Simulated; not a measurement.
# Single-point calculation of Hf

Hf (Im-3m, 1 atom in the cell), computed with DFT, PBE, plane waves, PAW, no spin polarisation.

The structure derives from an entry of the Crystallography Open Database. Figures and captions count atoms from 1; the log counts them from 0 in places.

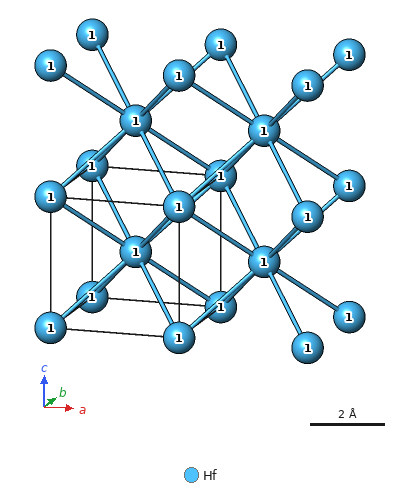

*The input geometry (ball-and-stick view of the cell 2 times as large as that of the calculation, set on its symmetry axes, repeated 2 × 1 × 2, seen slightly off an axis; atoms are numbered from 1 in the order of the input).*

Near neighbours in the crystal (not all of them lie inside the picture): Hf has 8 Hf at 3.17 Å.

The input
```yaml
crystal:
  lattice:
    - [-1.8295230745, 1.8295230745, 1.8295230745]
    - [1.8295230745, -1.8295230745, 1.8295230745]
    - [1.8295230745, 1.8295230745, -1.8295230745]
  atoms:
    - { symbol: Hf, position: [0.0, 0.0, 0.0] }
basis:
  ecutwfc: 420
kpoints:
  mp_grid: { grid: [16, 16, 16] }
hamiltonian:
  xc: pbe
scf:
  occupations: { method: gaussian, width: 0.1 }
  convergence: { dr2_threshold: 1.0e-08 }
output:
  forces: true
  eigenvalues: true
  stress: true
```

Hardware: 1 thread of AMD EPYC (Zen 5), 16 GiB of memory available, shared host.

Command:
```bash
dft run input.yaml --threads 1 --pin off --max-ram 2560MiB --backend cpu --events-out ev --progress --plain --runs-dir out
```

Log
```
Warning: output.stress: scf.convergence.dr2_threshold = 1e-8 eV is looser than the 1e-10 eV advised for a printed stress (1e-10 eV for each atom of the cell: 1). What an SCF threshold leaves in a stress goes as its square root, and in the free energy as the threshold itself, and one threshold admits the most on a small cell: of the crystals measured, under no hybrid functional and no lock of the moments, on runs that ended without the residual-converged pass, on stresses that held no estimate of that error, the worst erred by over 100 MPa in a component at 1e-7 eV an atom and by under 5 at 1e-10. Set scf.convergence.dr2_threshold to 1e-10 eV or tighter. The threshold is an SCF's pass mark: one that does not reach it within its budget of iterations ends unconverged, or closes short of it on a stop that the run arms, and scf.convergence.dr2_threshold's page says what that costs each kind of run
Engine: dft, x86_64-unknown-linux-gnu
Pseudopotentials: kind: paw
Pseudopotential: Hf, paw, valence charge 26, recommended cutoff 420 eV (normal), Hf.paw
Functional definition: PBE
  parameter kappa = 0.804
  parameter beta = 0.06672455060314922
  exchange = pbe_x(kappa = kappa, mu = beta*pi^2/3)
  correlation = pbe_c(beta = beta)
Crystal: 1 atoms, lattice volume = 24.495 Å³
Basis set: ecut = 420 eV, 459 PW (Γ), exchange–correlation on 48×48×48 points (8 copies of the dense FFT grid, shifted against one another)
Bands: 17, of which v1, the nominal top of the filled ones, is band 13 counted from 1 (12 counted from 0)
Symmetry: 48 space group operations
Space group: Im-3m (ITA 229), of the structure as read, at distance tolerance 2.9e-5 Å
k-points: 145 of 4096
Non-local potential: Hf, projectors of the file, l = 0: 3, l = 1: 2, l = 2: 2, l = 3: 3
PAW form: soft (Blöchl's): semilocal exchange-correlation on the pseudo side does not see the compensation charge
PAW one-centre angular grid: Hf, 590 points (default); XC on 64 Gauss nodes
Initial density: superposition of atomic densities (neutral atoms: chi_scale 0, normalization atom), corrected by the library's trained network
Initial wavefunctions: pseudopotential atomic-orbital guess
Functional: x = pbe(κ = 0.804, μ = 0.2195149727645171), c = pbe(β = 0.06672455060314922)
SCF iter   1: F=—  HF=-15721.127465 eV  |F-HF|=—  |Δ(HF+E_count)|=         —  Δρ=2.19e-3  dr2=5.94e-4  ethr=1.77e-3  ⟨swp⟩=4.6  Hψ=10230  notcnv=0
preconditioner: auto → Kerker (q_TF=auto, 2.756 Å⁻¹)  [metal: Δε(μ)=0.014 eV  Ē_g=18.312 eV  σ=0.100 eV  W_gap=0.08  n_scr=12 (ndim 8)  ℏωp=36.8 eV  f_vac=0.000  D(μ)=2.22/eV (n_scr^D=18)]
SCF iter   2: F=—  HF=-15721.127452 eV  |F-HF|=—  |Δ(HF+E_count)|=   1.33e-5  Δρ=1.35e-3  dr2=2.55e-4  ethr=2.29e-6  ⟨swp⟩=1.9  Hψ=4069  notcnv=0
SCF iter   3: F=—  HF=-15721.127496 eV  |F-HF|=—  |Δ(HF+E_count)|=   4.42e-5  Δρ=2.18e-4  dr2=8.23e-6  ethr=9.82e-7  ⟨swp⟩=2.1  Hψ=3124  notcnv=0
SCF iter   4: F=—  HF=-15721.127485 eV  |F-HF|=—  |Δ(HF+E_count)|=   1.11e-5  Δρ=1.34e-4  dr2=2.66e-6  ethr=3.17e-8  ⟨swp⟩=2.0  Hψ=4301  notcnv=0
SCF iter   5: F=—  HF=-15721.127485 eV  |F-HF|=—  |Δ(HF+E_count)|=   2.63e-8  Δρ=4.55e-5  dr2=2.69e-7  ethr=1.02e-8  ⟨swp⟩=2.0  Hψ=3450  notcnv=0
SCF iter   6: F=—  HF=-15721.127485 eV  |F-HF|=—  |Δ(HF+E_count)|=   7.41e-8  Δρ=1.05e-5  dr2=1.92e-8  ethr=1.04e-9  ⟨swp⟩=2.4  Hψ=3832  notcnv=0
SCF iter   7: F=-15721.127485 eV  HF=-15721.127485 eV  |F-HF|=3.77e-10  |Δ(HF+E_count)|=   2.02e-9  Δρ=9.32e-7  dr2=1.76e-10  ethr=3.85e-11  ⟨swp⟩=4.7  Hψ=9134  notcnv=0
SCF 1 converged in 7 iterations: F = -15721.127485 eV  dr2 = 1.76e-10
  greatest PAW one-centre occupation: 0.998 electrons in one spin orbital (limit 2), on the Hf atom at site 0 (counted from 0), in its partial waves of l = 0
```

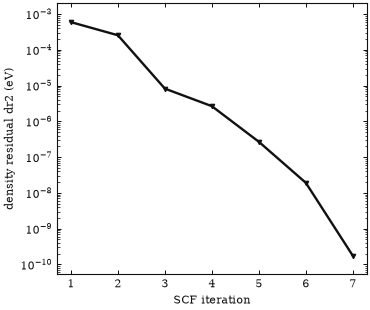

*Convergence of the self-consistent field: density residual dr2 against the SCF iteration.*

The residual falls at every step.

```
SCF converged after 7 iterations
Free energy (F): -15721.127485 eV
Harris-Foulkes:  -15721.127485 eV  (|F-HF|=3.77e-10)
Internal energy: -15721.116336 eV  (E = F + TS)
E sigma→0 (E₀):  -15721.121911 eV
Entropy (-TS):   -0.011150 eV (-11.150 meV/atom)
Fermi energy:    17.677952 eV
--- Per-component energies (eV) ---
  E_band       = -17.560222
  E_kinetic    = 421.171475
  E_local      = -5308.642149  (includes V_loc(G=0)·N_el)
  E_nonlocal   = -1244.833164
  E_hartree    = 2477.592551
  E_xc         = -298.798344
  E_vxc        = -264.478345  (∫ρ·V_xc dr)
  E_paw        = -6926.880395  (= ΣΔE_a)
  E_vpaw       = 1424.037643  (= ΣTr[D̂ρ^β])
  E_aug_tail   = -0.000001  (compensation charges beyond the density's cutoff)
  E_ewald      = -4840.726310
  E_smearing   = -0.011150  (= −TS)
  E_closure    = -0.000000  (closes the sum)
  Σ components = -15721.127485   (vs F -15721.127485, Δ=0.00e0)
--- Forces (eV/Å), atoms counted from 1 ---
  atom   1  Hf     0.00000000     0.00000000     0.00000000
  max |Σ_I F_I| component: 1.12e-30 eV/Å
--- Stress (GPa, compression-positive) ---
       -8.120918       0.000000       0.000000
       -0.000000      -8.120918       0.000000
        0.000000       0.000000      -8.120918
  P = ⅓ Tr σ = -8.1209 GPa (-81.209 kbar)
--- Band table (eV; the first three rows and the last of 145) ---
  k-point 0: bands = ["-44.1265", "-12.4667", "-12.4667", "-12.4667", "5.9012", "5.9012", "5.9012", "5.9556", "5.9556", "5.9556", "5.9785", "10.9424", "19.1219", "19.1219", "19.1219", "21.6513", "21.6513"]
  k-point 1: bands = ["-44.1248", "-12.4909", "-12.4744", "-12.4667", "5.9019", "5.9027", "5.9028", "5.9542", "5.9551", "5.9551", "5.9764", "11.0727", "19.0323", "19.0885", "19.2497", "21.5094", "21.6516"]
  k-point 2: bands = ["-44.1200", "-12.5591", "-12.4965", "-12.4668", "5.9037", "5.9070", "5.9073", "5.9502", "5.9531", "5.9538", "5.9715", "11.4519", "18.7903", "18.9449", "19.6286", "21.2405", "21.6616"]
  k-point 144: bands = ["-44.0476", "-12.8953", "-12.8953", "-12.8953", "5.8865", "5.9246", "5.9246", "5.9246", "5.9619", "5.9619", "5.9619", "15.4645", "15.4645", "23.7927", "23.7927", "23.7927", "24.2149"]
```

Results in brief

| quantity | value |
| --- | --- |
| outcome | converged |
| space group (tolerance 0.01 Å) | Im-3m (229) |
| electrons treated | 26 |
| free energy | −15721.1275 eV |
| Fermi energy | 17.678 eV |
| gap on the k-point mesh | none (metallic) |
| pressure | −8.12 GPa |
| largest force (length of the vector) | under 0.001 eV/Å |
| wall time | 1.1 s |
| peak memory | 0.4 GiB |

Remarks

Settings chosen away from the usual ones: scf.convergence.dr2_threshold set to 1e-08. Warnings of the run: the SCF threshold is looser than advised for the printed stress. Spin–orbit coupling is left out, which matters for Hf. The cell is under a tension of 8.1 GPa at this level, so it is not at its equilibrium volume.
